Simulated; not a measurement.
## Run report: C, single-point calculation (part 1 of 2)

System: C (slab, 34 atoms in the cell).
Method: DFT, PBEsol, dispersion d3bjatm, plane waves, PAW, no spin polarisation.

The structure derives from an entry of the Crystallography Open Database. Figures and captions count atoms from 1; the log counts them from 0 in places.

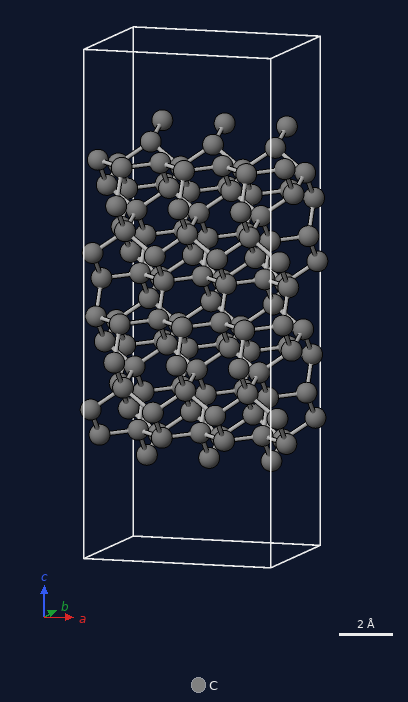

Figure 1. The structure as given in the input (ball-and-stick view of the 3 × 1 repeat of the cell, with the vacuum cut short, seen slightly off an axis). Near neighbours in the crystal (not all of them lie inside the picture): C has 2 C at 1.53 to 1.56 Å; C has 3 C at 1.53 to 1.56 Å; C has 4 C at 1.53 to 1.56 Å.

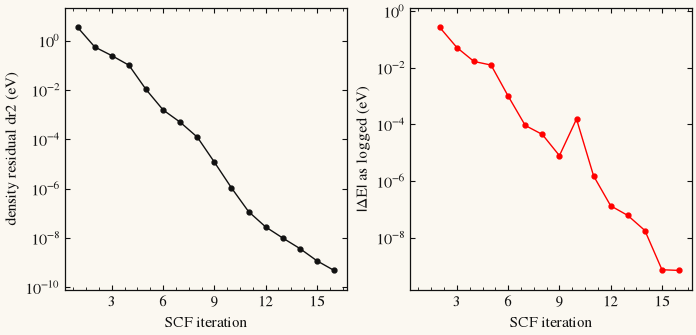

Figure 2. Convergence of the self-consistent field: density residual dr2 and size of the energy change against the SCF iteration. The residual falls at every step.

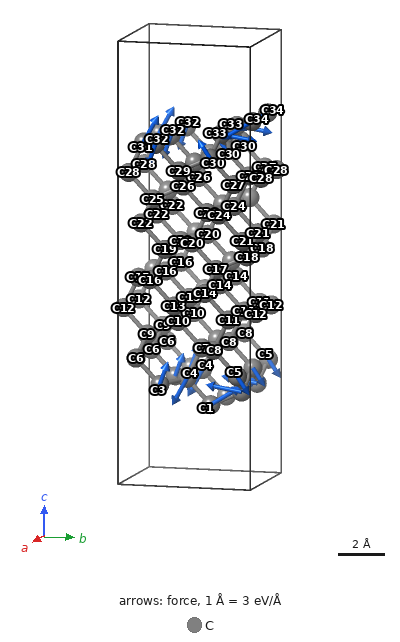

Figure 3. Forces on the atoms as blue arrows (ball-and-stick view of the 2 × 1 repeat of the cell, with the vacuum cut short, seen slightly off an axis; atoms are numbered from 1 in the order of the input); the smallest are left out. The largest act on C2, C33 (4.98 eV/Å); C1, C34 (4.88 eV/Å); C4, C31 (4.22 eV/Å); C3, C32 (3.33 eV/Å), among others. The geometry is not a stationary point of this energy.

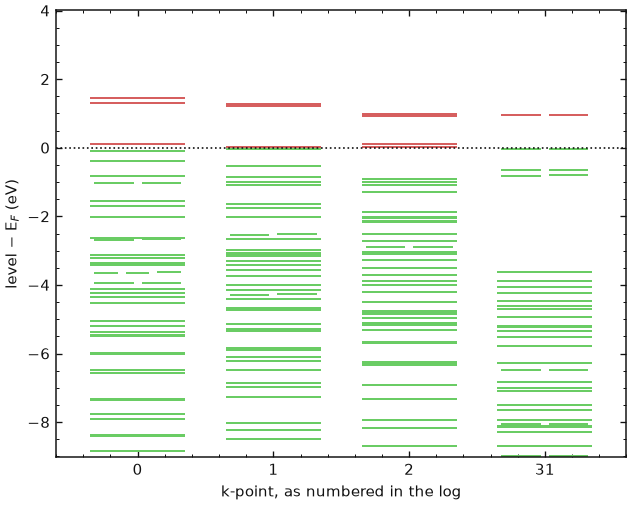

Figure 4. Kohn–Sham levels near the Fermi level (dotted) at the few k-points that the log prints; levels within 0.02 eV of each other stand side by side. The system is metallic on the full mesh.

The input that produced these results follows, with the program's output.

### The input
```yaml
crystal:
  lattice:
    - [2.4988149677, 0.0, 0.0]
    - [0.0, 6.0037306975, 0.0]
    - [0.0, 0.0, 27.621237918]
  atoms:
    - { symbol: C, position: [0.5, 0.6430670078, 0.2715301907] }
    - { symbol: C, position: [0.5, 0.8766262055, 0.2940886898] }
    - { symbol: C, position: [0.0, 0.3162980789, 0.3077286174] }
    - { symbol: C, position: [0.5, 0.463241741, 0.3121879031] }
    - { symbol: C, position: [0.0, 0.9029136144, 0.3258278307] }
    - { symbol: C, position: [0.0, 0.1364728121, 0.3483863297] }
    - { symbol: C, position: [0.5, 0.5761446855, 0.3620262573] }
    - { symbol: C, position: [0.0, 0.7230883477, 0.366485543] }
    - { symbol: C, position: [0.5, 0.1627602211, 0.3801254706] }
    - { symbol: C, position: [0.5, 0.3963194188, 0.4026839696] }
    - { symbol: C, position: [0.0, 0.8359912922, 0.4163238972] }
    - { symbol: C, position: [0.5, 0.9829349543, 0.420783183] }
    - { symbol: C, position: [0.0, 0.4226068277, 0.4344231105] }
    - { symbol: C, position: [0.0, 0.6561660254, 0.4569816096] }
    - { symbol: C, position: [0.5, 0.0958378988, 0.4706215372] }
    - { symbol: C, position: [0.0, 0.2427815609, 0.4750808229] }
    - { symbol: C, position: [0.5, 0.6824534343, 0.4887207505] }
    - { symbol: C, position: [0.5, 0.916012632, 0.5112792495] }
    - { symbol: C, position: [0.0, 0.3556845054, 0.5249191771] }
    - { symbol: C, position: [0.5, 0.5026281676, 0.5293784628] }
    - { symbol: C, position: [0.0, 0.942300041, 0.5430183904] }
    - { symbol: C, position: [0.0, 0.1758592387, 0.5655768895] }
    - { symbol: C, position: [0.5, 0.6155311121, 0.579216817] }
    - { symbol: C, position: [0.0, 0.7624747742, 0.5836761028] }
    - { symbol: C, position: [0.5, 0.2021466476, 0.5973160304] }
    - { symbol: C, position: [0.5, 0.4357058453, 0.6198745294] }
    - { symbol: C, position: [0.0, 0.8753777187, 0.633514457] }
    - { symbol: C, position: [0.5, 0.0223213809, 0.6379737427] }
    - { symbol: C, position: [0.0, 0.4619932543, 0.6516136703] }
    - { symbol: C, position: [0.0, 0.6955524519, 0.6741721693] }
    - { symbol: C, position: [0.5, 0.1352243253, 0.6878120969] }
    - { symbol: C, position: [0.0, 0.2821679875, 0.6922713826] }
    - { symbol: C, position: [0.5, 0.7218398609, 0.7059113102] }
    - { symbol: C, position: [0.5, 0.9553990586, 0.7284698093] }
basis:
  ecutwfc: 420
kpoints:
  mp_grid: { grid: [14, 6, 1] }
hamiltonian:
  xc: pbesol
  dispersion: d3bjatm
scf:
  occupations: { method: gaussian, width: 0.05 }
  convergence: { dr2_threshold: 1.0e-09 }
output:
  forces: true
  eigenvalues: true
  stress: true
efield:
  axis: 3
  dipole_correction: true
  ramp_width: 0.04
```

Run as:
```bash
dft run input.yaml --threads 4 --pin off --max-ram 10240MiB --backend cpu --events-out ev --progress --plain --runs-dir out
```

### What the program printed
```
Engine: dft, x86_64-unknown-linux-gnu
Pseudopotentials: kind: paw
Pseudopotential: C, paw, valence charge 4, recommended cutoff 420 eV (normal), C.paw
Functional definition: PBEsol
  exchange = pbesol_x
  correlation = pbesol_c
Crystal: 34 atoms, lattice volume = 414.380 Å³
Basis set: ecut = 420 eV, 8029 PW (Γ), exchange–correlation on 36×90×384 points (8 copies of the dense FFT grid, shifted against one another)
Bands: 102, of which v1, the nominal top of the filled ones, is band 68 counted from 1 (67 counted from 0)
Symmetry: 2 space group operations
k-points: 32 of 84 (time reversal used)
Non-local potential: C, projectors of the file, l = 0: 2, l = 1: 2, l = 2: 1
PAW form: soft (Blöchl's): semilocal exchange-correlation on the pseudo side does not see the compensation charge
PAW frozen core: C, regenerated for the run's functional, and the local potential with it (the file was generated under x = pbe(κ = 0.804, μ = 0.2195149727645171), c = pbe(β = 0.06672455060314922))
PAW one-centre angular grid: C, 110 points (default); XC on 64 Gauss nodes
Initial density: superposition of atomic densities (neutral atoms: chi_scale 0, normalization atom), corrected by the library's trained network
Initial wavefunctions: pseudopotential atomic-orbital guess
Functional: x = pbesol(κ = 0.804, μ = 0.12345679012345678), c = pbesol(β = 0.046)
```

The run behind this (34 atoms in its input) needed 59 s on 4 threads of AMD EPYC 7R43 (Zen 3), with a peak memory of 1.7 GiB. The host was shared, and the program was a development build.
